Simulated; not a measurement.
# Resistivity of InTe from phonon scattering

InTe (space group Fm3̄m, No. 225); a = 6.166 Å. Computed with PBEsol: phonons by linear response on 4 × 4 × 4 wavevectors and couplings interpolated to a 16 × 16 × 16 mesh, at the computed lattice constants.

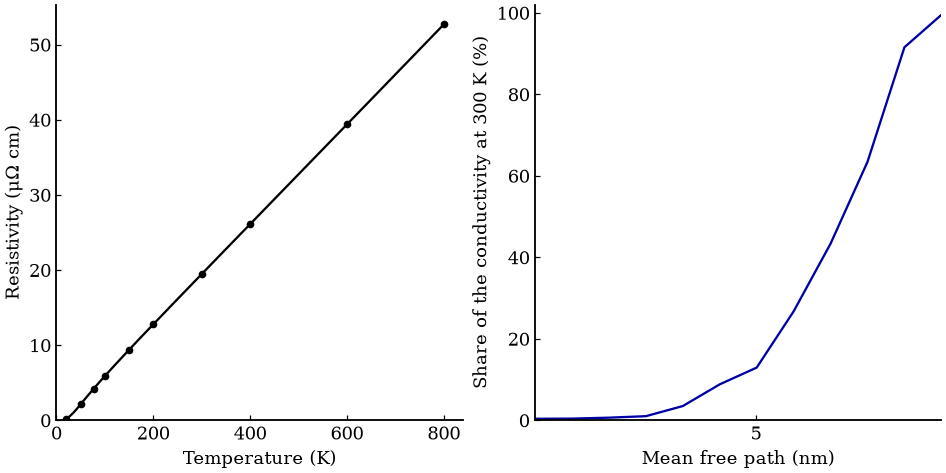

At 300 K scattering by phonons gives 19.5 μΩ cm. Above room temperature the resistivity rises as T to the power 1.02, in proportion to T, as the number of phonons does. Between 20 and 50 K the resistivity rises as T to the power 2.5: fewer phonons are excited, and those that are scatter electrons through small angles. At 300 K electrons with mean free paths under 6.6 nm carry half of the current; wires thinner than that conduct clearly worse than the bulk. Between the two finest meshes of electron states the value at 300 K still changes by 6 %. Impurities, defects and surfaces, which add to the resistivity of a real sample, are left out.

Measured cost: 15 min on 4 threads of Arm Neoverse V1, shared host (DFPT phonons and electron-phonon coupling, PBEsol, InTe, 2 atoms, k-mesh 12×12×12, cutoff 420 eV, q-mesh 4×4×4, dense mesh 16×16×16).
